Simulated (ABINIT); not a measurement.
# Quasiparticle gap of CsI (Pm-3m) in ABINIT, part 2 of 2

How does a plane-wave GW calculation on CsI (Pm-3m) run from the first input to the gap?

ABINIT 10.8.3; PBE and many-body steps on it, plane waves. Known limits of the many-body steps: not at the basis limit; no spin-orbit coupling.

So far. Step 3 (Empty states on the mesh, 4×4×4 mesh, 210 bands): On this mesh the gap is 3.883 eV. Step 4 (Screening, 4×4×4 mesh, 192 bands, screening to 149.7 eV): Local fields lower ε∞ by 18 %.

### Step 5. Self-energy, 4×4×4 mesh, 192 bands, screening to 149.7 eV

The self-energy is evaluated for the states that the input lists, and the levels follow from it, in one-shot runs by the linearised quasiparticle equation.

This step: G0W0 on PBE, plane waves, norm-conserving pseudopotentials.

File run.abi:

```
acell 3*1.0 Angstrom
rprim 
  4.566700000000 0.000000000000 0.000000000000
  0.000000000000 4.566700000000 0.000000000000
  0.000000000000 0.000000000000 4.566700000000
ntypat 2
znucl 55 53
natom 2
typat 1 2
xred 
  0.000000000000 0.000000000000 0.000000000000
  0.500000000000 0.500000000000 0.500000000000
pp_dirpath "pseudos"
pseudos "Cs.upf, I.upf"
ecut 31
ngkpt 4 4 4
nshiftk 1
shiftk 0 0 0
kptopt 1
chksymbreak 0
istwfk *1
occopt 1
irdwfk 1
optdriver 4
nband 192
gwcalctyp 0
ecutsigx 31
symsigma 1
nkptgw 2
kptgw 
  0.5000000000 0.5000000000 0.0000000000
  0.0000000000 0.0000000000 0.0000000000
bdgw 
  6 10
  6 11
ecuteps 5.5
irdscr 1
ppmodel 1
indata_prefix "in"
outdata_prefix "out"
tmpdata_prefix "tmp"
```

Launch:

```sh
OMP_NUM_THREADS=1 mpirun -n 4 abinit run.abi > log
```

Numbers of over 12 decimals in the logs are rounded to 6 here.

Log:

```text
.Version 10.8.3 of ABINIT. v10.8.2 released Aug 2026.

 Symmetries : space group Pm -3 m (#221); Bravais cP (primitive cubic)
[... echo of the input left out ...]
== DATASET  1 ==================================================================
-   mpi_nproc: 4, omp_nthreads: 1 (-1 if OMP is not activated)

--- !DatasetInfo
iteration_state: {dtset: 1, }
dimensions: {natom: 2, nkpt: 10, mband: 192, nsppol: 1, nspinor: 1, nspden: 1, mpw: 5400, }
cutoff_energies: {ecut:  31.0, pawecutdg:  -1.0, }
electrons: {nelect:   1.60000000E+01, charge:   0.00000000E+00, occopt:   1.00000000E+00, tsmear:   1.00000000E-02, }

 SIGMA: Calculation of the GW corrections

 Based on a program developped by R.W. Godby, V. Olevano, G. Onida, and L. Reining.
 Incorporated in ABINIT by V. Olevano, G.-M. Rignanese, and M. Torrent.
.Using double precision arithmetic ; gwpc =  8

[... cell and pseudopotentials left out ...]
--------------------------------------------------------------------------------

 ==== K-mesh for the wavefunctions ====
 Number of points in the irreducible wedge :    10
[... list of points left out ...]
 Together with 48 symmetry operations and time-reversal symmetry
 yields    64 points in the full Brillouin Zone.

 ==== Q-mesh for screening function ====
 Number of points in the irreducible wedge :    10
[... list of points left out ...]
 Together with 48 symmetry operations and time-reversal symmetry
 yields    64 points in the full Brillouin Zone.

 vcoul_init : cutoff-mode = AUXILIARY_FUNCTION
 q-points for optical limit:   1
     1)      0.000010    0.000020    0.000030
 setmesh: FFT mesh size selected  =    45x   45x   45
          total number of points  =        91125

 Number of electrons calculated from density =   16.0000; Expected =   16.0000
 average of density, n =  0.024895
 r_s =    2.1245
 omega_plasma =   15.2200 [eV]

 === KS Band Gaps ===
  >>>> For spin  1
   Minimum direct gap =   3.9685 [eV], located at k-point      :   0.0000  0.0000  0.0000
   Fundamental gap    =   3.8826 [eV], Top of valence bands at :   0.5000  0.5000  0.0000
                                       Bottom of conduction at :   0.0000  0.0000  0.0000
 SIGMA fundamental parameters:
 PLASMON POLE MODEL  1
 number of plane-waves for SigmaX                 5257
 number of plane-waves for SigmaC and W            389
 number of plane-waves for wavefunctions          5257
 number of bands                                   192
 number of independent spin polarizations            1
 number of spinorial components                      1
 number of k-points in IBZ                          10
 number of q-points in IBZ                          10
 number of symmetry operations                      48
 number of k-points in BZ                           64
 number of q-points in BZ                           64
 number of frequencies for dSigma/dE                 9
 frequency step for dSigma/dE [eV]                0.25
 number of omega for Sigma on real axis              0
 max omega for Sigma on real axis  [eV]           0.00
 zcut for avoiding poles [eV]                     0.10

 EPSILON^-1 parameters (SCR file):
 dimension of the eps^-1 matrix on file            389
 dimension of the eps^-1 matrix used               389
 number of plane-waves for wavefunctions          5257
 number of bands                                   192
 number of q-points in IBZ                          10
 number of frequencies                               2
 number of real frequencies                          1
 number of imag frequencies                          1

 matrix elements of self-energy operator (all in [eV])

 Perturbative Calculation

--- !SelfEnergy_ee
iteration_state: {dtset: 1, }
kpoint     : [   0.500,    0.500,    0.000, ]
spin       : 1
KS_gap     :    4.255
QP_gap     :    6.063
Delta_QP_KS:    1.808
data: !SigmaeeData |
     Band     E0 <VxcDFT>   SigX SigC(E0)      Z dSigC/dE  Sig(E)    E-E0       E
        6   0.521 -10.693 -14.016   1.513   0.796  -0.256 -12.134  -1.441  -0.920
        7   0.521 -10.693 -14.016   1.513   0.796  -0.256 -12.134  -1.441  -0.920
        8   1.377 -11.175 -14.175   1.343   0.801  -0.249 -12.502  -1.327   0.050
        9   5.632  -6.875  -3.183  -3.120   0.841  -0.189  -6.394   0.481   6.112
       10   6.310  -7.494  -3.617  -3.157   0.838  -0.193  -6.891   0.603   6.913

--- !SelfEnergy_ee
iteration_state: {dtset: 1, }
kpoint     : [   0.000,    0.000,    0.000, ]
spin       : 1
KS_gap     :    3.968
QP_gap     :    5.757
Delta_QP_KS:    1.788
data: !SigmaeeData |
     Band     E0 <VxcDFT>   SigX SigC(E0)      Z dSigC/dE  Sig(E)    E-E0       E
        6   1.291 -11.162 -14.184   1.351   0.801  -0.249 -12.500  -1.338  -0.048
        7   1.291 -11.162 -14.184   1.351   0.801  -0.249 -12.500  -1.338  -0.048
        8   1.291 -11.162 -14.184   1.351   0.801  -0.249 -12.500  -1.338  -0.048
        9   5.259  -6.867  -3.168  -3.166   0.844  -0.185  -6.418   0.450   5.709
       10   5.570  -6.929  -3.251  -3.078   0.840  -0.191  -6.425   0.504   6.074
       11   5.570  -6.929  -3.251  -3.078   0.840  -0.191  -6.425   0.504   6.074

== END DATASET(S) ==============================================================
================================================================================

 -outvars: echo values of variables after computation  --------
           etotal      0.0000000000E+00
            nband         192
             nkpt          10
          spgroup         221
 [... the other variables as echoed above ...]

 Calculation completed.
```

Elapsed: 55 s, on 4 MPI ranks of Arm Neoverse V1, shared host; peak memory 1.9 GiB.

Numbers from this step:

- G0W0 gap on the points computed: 5.659 eV
- starting gap on the mesh: 3.883 eV
- k of the valence top: 0.5, 0.5, 0
- k of the conduction bottom: 0, 0, 0
- Z at the valence top: 0.801
- Z at the conduction bottom: 0.844
- least direct G0W0 gap on the computed points: 5.757 eV

The gap on the mesh goes from 3.88 eV to 5.66 eV, a correction of +1.78 eV.

Limits: finite bands, cutoff and mesh; no spin-orbit coupling. v1 is the top filled band, c1 the lowest empty one. Levels before and after the correction, in eV, zero at the valence-band top of each column:

```csv
,conduction bottom,valence top
Kohn-Sham,3.88,0.00
G0W0,5.66,0.00
```

```csv
,level,energy (eV)
Kohn-Sham,(0.5 0.5 0) v3-v2,-0.856
Kohn-Sham,(0.5 0.5 0) v1,0.000
Kohn-Sham,(0.5 0.5 0) c1,4.255
Kohn-Sham,(0.5 0.5 0) c2,4.933
Kohn-Sham,Γ v3-v1,-0.086
Kohn-Sham,Γ c1,3.883
Kohn-Sham,Γ c2-c3,4.194
G0W0,(0.5 0.5 0) v3-v2,-0.970
G0W0,(0.5 0.5 0) v1,0.000
G0W0,(0.5 0.5 0) c1,6.062
G0W0,(0.5 0.5 0) c2,6.863
G0W0,Γ v3-v1,-0.098
G0W0,Γ c1,5.659
G0W0,Γ c2-c3,6.024
```

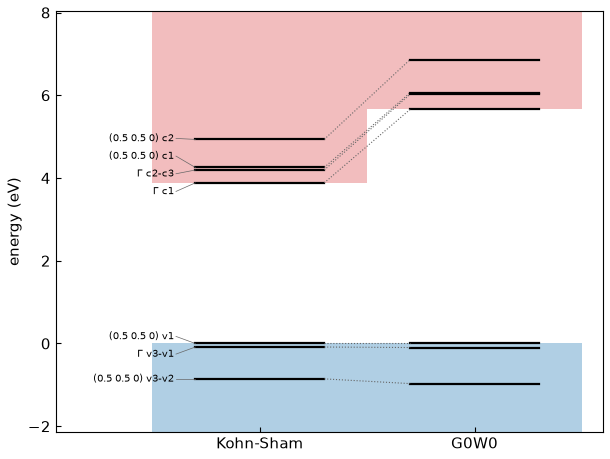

Levels before and after the correction. Shaded: valence and conduction bands.

### Step 6. Where the time went

Times are wall times on 4 MPI ranks of Arm Neoverse V1, shared host, good to a factor of about two.

```csv
step,time,share,memory (GiB)
ground state,11 s,4 %,0.31
empty states on the mesh,2.4 min,50 %,0.49
screening,81 s,28 %,1.7
self-energy,55 s,19 %,1.9
```

### Step 7. Results

```yaml
pbe_gap: 3.88 eV, indirect
g0w0_gap_on_the_mesh: 5.66 eV
gw_settings: 4×4×4 mesh, 192 bands, screening to 149.7 eV, Godby-Needs plasmon pole
known_limits: not at the basis limit; no spin-orbit coupling
```

G0W0 moves the gap on the mesh from 3.88 eV to 5.66 eV (+1.78 eV), with Z of 0.80 and 0.84 at the edges. Local fields lower the RPA ε∞ on this mesh from 3.80 to 3.12. Only 2 of the mesh's irreducible points were corrected, so a valley elsewhere could overtake. The dearest step here is «empty states on the mesh». Bands and cutoff are finite, so the gap is not at the basis limit. The miss can reach some tenths of an eV and take either sign; the mesh is an error of its own. In the G0W0 run levels were corrected at 2 k points alone, so a gap called «on the mesh» is the least over those, and an edge elsewhere would be missed. The many-body steps are scalar-relativistic: spin-orbit coupling is not in them.

[Paths, hosts, dates, memory and timing lines, banners, echoed tables and standing remarks are left out of the program output.]

[Logs are printed without paths, hosts, clocks, repeated set-up lines and the standing remarks that a program may print on its own settings, such as how far it seeks lower states.]

[Runs of the session that timed out or met a known fault of the program may be left out.]

[Hosts, paths, dates, database ids (printed as entryN), source tags and the programs' standing remarks are cut or masked in the printed files.]

[G0W0 gaps are taken among the corrected bands and points alone; a level outside them can change the order at an edge.]

[Where the unnamed code stands beside ABINIT at settings called matched, ABINIT's density can come from a denser mesh and the files from another edition; pairs whose starting gaps differed by over 0.03 eV were left out, so agreement reads better than it is.]
